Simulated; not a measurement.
# Rb_Zn in ZnO (P6_3mc), charge 0, part 2 of 2

One charge state (0) of a substitutional impurity in ZnO (P6_3mc), run in a cell of 72 host atoms with 1 Zn taken out and 1 Rb put in.

Plane-wave PAW DFT, r2SCAN; relaxation and single points of a defect supercell.

So far: Set-up; Relaxation, r2SCAN.

## (3) Single point on the relaxed structure

Level of this step: plane-wave PAW DFT, r2SCAN; single point of a neutral defect supercell on the structure relaxed with r2SCAN; PAW set soft_1.

Defect states can disperse in a cell of this size, so the energy is taken again at a 2×2×2 shifted mesh, on the relaxed structure. This run also reports how far each state near the gap is spread, and the spin density at the nuclei.

The sampling is now a 2×2×2 shifted mesh.

The input, q0_M1.point/input.yaml:

```yaml
crystal:
  checkpoint: "../q0_M1.relax.run"
  host: checkpoint
basis:
  ecutwfc: 500
  xc_grid: 2
hamiltonian:
  xc: r2scan
  pseudopotentials: { kind: paw, paw: { folder: soft_1 } }
kpoints:
  mp_grid: { grid: [2, 2, 2], shift: [0.5, 0.5, 0.5] }
magnetization:
  spin_polarized: true
  initial_magnetization: 1
  spin_locking: { lock_magnetization: hard }
scf:
  occupations: { method: fermi_dirac, width: 0.01 }
  max_iter: 100
output:
  forces: true
  eigenvalues: true
  charged_corrections:
    epsilon: [5.3, 5.3, 5.34]
    static_epsilon: [10.07, 10.07, 10.93]
    defect_position: [0.444444, 0.555556, 0.500209]
  eigenstates: { localisation: true }
  populations: true
  efg: {}
  band_densities: [{ bands: [v1, v1] }, { bands: [c1, c1] }]
  write_density: true
  write_potential: true
  volumetric_format: npy
checkpoint:
  read: "../q0_M1.relax.run"
  write: "../q0_M1.point.run"
  compress: false
  write_wavefunctions: false
  write_every: 100000
```

Started as:

```
dft run input.yaml --threads 4 --pin off --max-ram 15073MiB --backend cpu --events-out ev --progress --plain --runs-dir out
```

Numbers of over 12 decimals in the logs are rounded to 6 here.

Log:

```text
[...]
crystal.checkpoint: the structure is that of <dir>, a `relax` run, at its step 8: its result, under r2scan at a charge of 0 e; 72 atoms read, 0 with a starting moment; crystal.structure_sha256 for this input is
Rb: output.efg is read without spin–orbit coupling, which moves field gradients at and beside such atoms by some per cent and up to a factor of two; PAW files take it under magnetization.noncollinear and magnetization.spin_orbit
[...]
Crystal: 72 atoms, lattice volume = 850.248 Å³
Basis set: ecut = 500 eV, 21561 PW (Γ), exchange–correlation on 144×144×160 points (8 copies of the dense FFT grid, shifted against one another)
Bands: 395, of which v1, the nominal top of the filled ones, is band 323 counted from 1 (322 counted from 0)
Symmetry: 1 space group operations
[...]
k-points: 4 of 8 (time reversal used)
[...]
Stability of the state it starts from, as read at its close in the collinear treatment: not read, because the mixer in use, unlike msr1, does not test its closes by its own steps (another_mixer); its run was given moments
Starting moments: Σ|m| = 1 μB on 72 of 72 sites; this step starts from the density that it was given
[...]
SCF iter  16: F=-140166.267225 eV  HF=-140166.267225 eV  |F-HF|=6.40e-10  |Δ(HF+E_count)|=  1.46e-10  Δρ=6.34e-7 (↑4.99e-7 ↓6.34e-7)  dr2=7.32e-9  dr2_τ=9.09e-11  dr2_m=3.64e-10  M=1.000 μB ∫|m|=1.217 μB  ethr=3.04e-12  ⟨swp⟩=7.0  Hψ=16303  notcnv=0
SCF 1 converged in 16 iterations: F = -140166.267225 eV  dr2 = 7.32e-9
[...]
this state was not tested for a lower state beside it, because the mixer in use, unlike msr1, does not test its closes by its own steps (another_mixer; see scf.mixing.algorithm and scf.lower_state_search)
SCF converged after 16 iterations
Magnetization: 1.0000 μB (323.0000 up, 322.0000 down)
Absolute magnetization: 1.2221 μB (∫|ρ↑−ρ↓|, with the PAW one-centre terms)
[...]
Per-site moments (μB) at R_I (Å): [(0.0036363, 0.805531), (0.00262594, 0.802082), (0.013547, 0.810346), [... 69 left out ...]
Free energy (F): -140166.267225 eV
[...]
Internal energy: -140166.264667 eV  (E = F + TS)
E sigma→0 (E₀):  -140166.265946 eV
Entropy (-TS):   -0.002558 eV (-0.036 meV/atom)
Fermi energy:    7.016697 (↑ 8.065829, ↓ 7.016160) eV
[...]
--- Forces (eV/Å), atoms counted from 1 ---
  atom   1  Zn     0.03897282     0.01798817     0.01435234
  atom   2  Zn     0.00829677     0.00242579    -0.00336702
  [... 3 atoms left out ...]
  atom   6  Zn     0.01671916     0.04038079    -0.00167386
  [... 4 atoms left out ...]
  atom  11  O      0.01793187    -0.05767869    -0.01390685
  [... 2 atoms left out ...]
  atom  14  Zn    -0.01095120    -0.05237089    -0.03080367
  [... 20 atoms left out ...]
  atom  35  O      0.01160954    -0.01152373    -0.04908452
  atom  36  O     -0.06663730     0.05437775    -0.04004488
  [... 1 atom left out ...]
  atom  38  Rb    -0.01233520     0.02100574     0.00221607
  [... 1 atom left out ...]
  atom  40  O     -0.01990672     0.01073023     0.06910987
  [... 2 atoms left out ...]
  atom  43  O      0.05507709    -0.00327870    -0.01524553
  [... 2 atoms left out ...]
  atom  46  Zn     0.02340769     0.03442019    -0.02012419
  [... 23 atoms left out ...]
  atom  70  Zn    -0.02086610    -0.01651568     0.00293571
  [... 2 atoms left out ...]
  max |Σ_I F_I| component: 6.80e-3 eV/Å
--- PAW observables at the nuclei: V_zz in 10²¹ V/m², potentials from the cell's mean, atoms counted from 1 ---
  [... 10 lines on atoms farther from the defect left out ...]
  atom   6  Zn V_zz =    -2.967093   η = 0.1803   by run symmetry: allowed
            electrostatic potential = -3945.889475 V   contact ρ = 169867.224789 e/Å³   contact ρ_s (e/Å³): all electrons -0.274588, valence -0.255368
  [... 8 lines on atoms farther from the defect left out ...]
  atom  11  O  V_zz =    -5.350161   η = 0.0203   by run symmetry: allowed
[...]
atom  14  Zn V_zz =    -3.266213   η = 0.2419   by run symmetry: allowed
[...]
atom  35  O  V_zz =    -5.426615   η = 0.1066   by run symmetry: allowed
[...]
atom  36  O  V_zz =    -2.519962   η = 0.1150   by run symmetry: allowed
[...]
atom  38  Rb V_zz =    -4.526254   η = 0.1868   by run symmetry: allowed
[...]
atom  40  O  V_zz =    -7.274101   η = 0.0127   by run symmetry: allowed
[...]
atom  43  O  V_zz =    -5.492650   η = 0.0186   by run symmetry: allowed
[...]
atom  46  Zn V_zz =    -3.285684   η = 0.1930   by run symmetry: allowed
[...]
atom  70  Zn V_zz =    -3.026152   η = 0.1696   by run symmetry: allowed
[...]
--- Band table (eV; the first three rows and the last of 8) ---
[...]
[... further k-points left out ...]
--- Löwdin populations: 72 sites ---
  site symbol       q [e]    m [muB]
     0     Zn     10.5129     0.0017
     1     Zn     10.5123     0.0013
  [... 3 atoms left out ...]
     5     Zn     10.5008     0.0067
  [... 4 atoms left out ...]
    10      O      7.2682     0.1299
  [... 2 atoms left out ...]
    13     Zn     10.4995     0.0074
  [... 20 atoms left out ...]
    34      O      7.2631     0.1414
    35      O      7.2709     0.0543
  [... 1 atom left out ...]
    37     Rb      8.2077     0.0044
  [... 1 atom left out ...]
    39      O      7.3257     0.0049
  [... 2 atoms left out ...]
    42      O      7.2710     0.1242
  [... 2 atoms left out ...]
    45     Zn     10.4997     0.0073
  [... 23 atoms left out ...]
    69     Zn     10.5010     0.0066
  [... 2 atoms left out ...]
  spilling = 0.009188 (of n_electrons = 645.000000)
--- Band densities, each state counted as filled ---
  window                                       electrons  max residual (eV)  cut levels
  bands: [v1, v1]                    1.000000 + 1.000000             9.1e-7           0
  bands: [c1, c1]                    1.000000 + 1.000000             5.8e-5           0
```

Wall time 11 min (4 threads of Arm Neoverse V1, shared host); peak memory 8.3 GiB.

Reading the cycles: dr2 is the Hartree energy of the density residual (eV), the measure of convergence; HF is the Harris–Foulkes estimate of the energy, which meets the free energy F at convergence.

Under r2SCAN at a 2×2×2 shifted mesh the largest force component on this structure is 0.08 eV/Å.

States next to the filling edge at the first k-point, on the run's own zero (eigenstates.tsv). The participation number counts the atoms that a state is spread over, of 72; bands count from 0.

```
spin  band  energy (eV)  occupation  participation  largest share on  share
down   316        6.663        1.00           42.2               O40   0.07
down   317        6.718        1.00           45.2               O40   0.05
down   318        6.742        1.00           30.9               O11   0.12
down   319        6.808        1.00           43.5               O40   0.08
down   320        6.866        1.00           41.0               O35   0.07
down   321        6.929        1.00           13.8               O43   0.17
down   322        7.043        0.06           12.5               O35   0.20
down   323        9.767        0.00           69.1               O24   0.02
down   324       10.586        0.00           57.9              Zn29   0.03
down   325       10.732        0.00           58.6              Zn13   0.03
down   326       10.930        0.00           66.6               O20   0.02
  up   317        6.659        1.00           46.6               O43   0.06
  up   318        6.673        1.00           44.1               O40   0.06
  up   319        6.741        1.00           29.7               O35   0.10
  up   320        6.767        1.00           10.5               O40   0.28
  up   321        6.794        1.00           48.8               O43   0.05
  up   322        6.868        1.00           57.1               O27   0.03
  up   323        9.747        0.00           69.2               O24   0.02
  up   324       10.570        0.00           58.0              Zn29   0.03
  up   325       10.714        0.00           58.8              Zn13   0.03
  up   326       10.915        0.00           66.7               O20   0.02
  up   327       11.507        0.00           57.2               O32   0.03
```

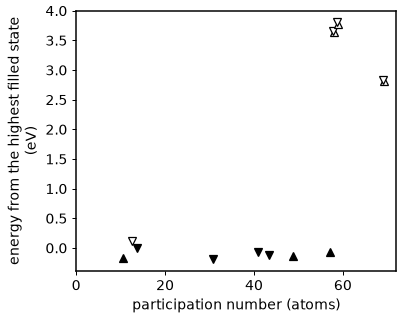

States next to the filling edge at the first k-point: energy against spread. Filled marks are occupied, open marks empty; triangles up and down are the spins.

Under r2SCAN at the first k-point of a 2×2×2 shifted mesh, the highest filled state is spin down, spread over 14 of 72 atoms, and the lowest empty one, 0.11 eV above it, is spin down, spread over 13 of 72 atoms.

Löwdin populations of the atoms near the centre, and their excess over far atoms of the same element, which can also hold differences between inequivalent host sites (the log counts sites from 0):

```
atom  distance from the centre (Å)  electrons  excess
Rb38                          0.16      8.208       -
 O43                          2.42      7.271  -0.040
 O11                          2.43      7.268  -0.043
 O35                          2.46      7.263  -0.048
 O40                          2.71      7.326   0.015
 O36                          3.25      7.271  -0.040
Zn70                          3.26     10.501  -0.013
Zn46                          3.26     10.500  -0.014
```

The largest moments in the atoms' spheres: O35 0.12, O11 0.11, O43 0.11, O59 0.06, O27 0.06, O51 0.05 μB.

Contact couplings A = (2/3) μ0 ge μB gN μN ρs / (2S h), for each element's most abundant magnetic isotope:

```
atom  isotope  distance from the centre (Å)  contact spin density (e/Å³)  A (MHz)
Rb38     85Rb                          0.16                       -0.219    -14.1
 O35      17O                          2.46                        0.151    -13.6
Zn62     67Zn                          3.28                       -0.316    -13.1
 O11      17O                          2.43                        0.145    -13.0
Zn30     67Zn                          3.28                       -0.309    -12.8
Zn14     67Zn                          3.26                       -0.305    -12.7
 O43      17O                          2.42                        0.138    -12.4
Zn46     67Zn                          3.26                       -0.294    -12.2
 Zn6     67Zn                          3.26                       -0.275    -11.4
Zn33     67Zn                          3.33                       -0.270    -11.2
```

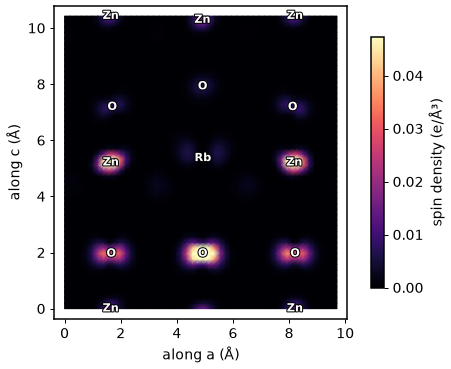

Spin density in the ac plane at fractional y = 0.556, through the centre, with atoms of Zn and O and Rb within 0.45 Å of it.

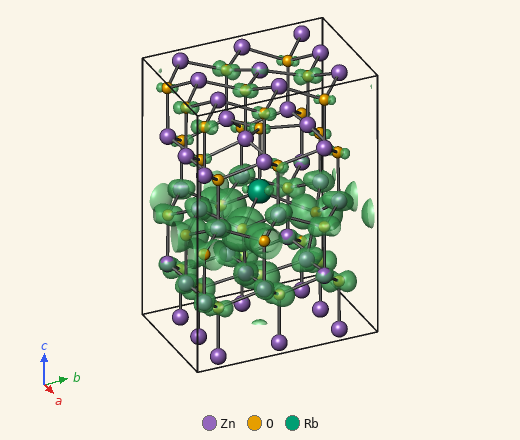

Surface of spin density = 0.0067 e/Å³, which holds about 70 % of the integral of its size.

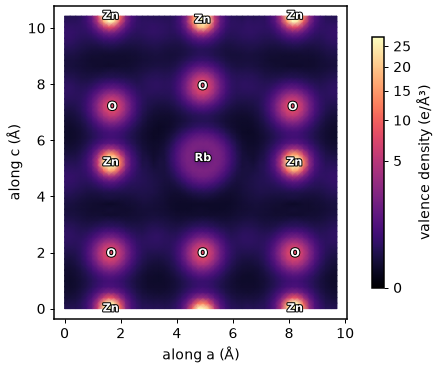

Valence density in the ac plane at fractional y = 0.556, through the centre, with atoms of Zn and O and Rb within 0.45 Å of it. It is the smooth field of the valence electrons, not physical close to the nuclei. The colour scale is stretched toward low values.

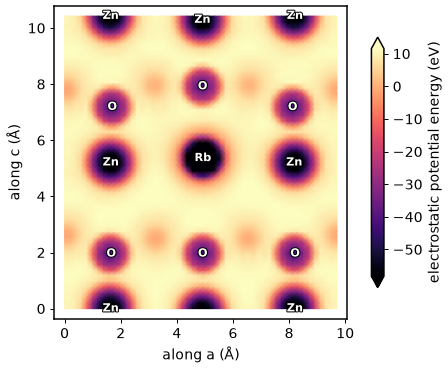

Electrostatic potential energy in the ac plane at fractional y = 0.556, through the centre, with atoms of Zn and O and Rb within 0.45 Å of it. With pseudopotentials it is smooth inside the atoms' cores, unlike the true potential.

From the caveats of place-levels on the r2SCAN run of this state at a 2×2×2 shifted mesh, each cut to its opening words:

- charge 0 (1 μB): its displacements don't fall off away from the defect: farther atoms stand 0.044 Å off the host's places
- charge 0 (1 μB): flagged: stability check not made

## (4) Summary of results

```
charge                                                                 : 0
total moment                                                           : 1.00 μB, locked in the input
energy gained in the first finished relaxation of this state as set up : 7.26 eV, from the randomly displaced start
largest displacement from the ideal sites                              : 0.73 Å
neighbours of Rb38                                                     : O 2.49, O 2.49, O 2.50, O 2.55, Zn 3.22, Zn 3.24, Zn 3.24, Zn 3.26, Zn 3.26, Zn 3.26, Zn 3.27, Zn 3.29, Zn 3.29 Å
move of Rb38 off its site                                              : 0.16 Å
highest filled state at the first k-point                              : spin down, spread over 14 of 72 atoms
lowest empty state at the first k-point                                : 0.11 eV above it, spin down, spread over 13 of 72 atoms
largest moment in an atom's sphere                                     : 0.12 μB on O35; 1 other comes within a tenth of that
largest contact hyperfine coupling                                     : -14.1 MHz (85Rb, Rb38)
```

In words: At charge 0 the cell relaxes by 7.26 eV from its start (a figure that depends in part on that start) in its first finished relaxation; after the last one (r2SCAN) atoms stand up to 0.73 Å from the ideal sites; at the first k-point the highest filled state is spread over 14 of 72 atoms and the lowest empty one lies 0.11 eV above it. place-levels (r2SCAN) holds charge 0 at 1 μB, and puts (+1/0) at -0.01 eV (with band filling) and (0/−1) at 0.20 eV above the valence top, with a gap of 1.23 eV. The energy fell by 7.256 eV from the randomly displaced start; against the sites as typed, O40 ends farthest off, by 0.73 Å, once the mean shift is taken out. What this leaves open: r2SCAN makes the gap too small and tends to spread out bound carriers.

[Logs are printed without paths, hosts, clocks, repeated set-up lines and the standing remarks that a program may print on its own settings, such as how far it seeks lower states.]

[Hosts, paths, dates, database ids (printed as entryN), source tags and the programs' standing remarks are cut or masked in the printed files.]

[A defect's name tells the site on which it was built; relaxed atoms can leave that site.]

[For some hosts the program warned that the k-mesh of the response run may be too coarse for force constants and the static dielectric constant; such warnings are not shown here.]
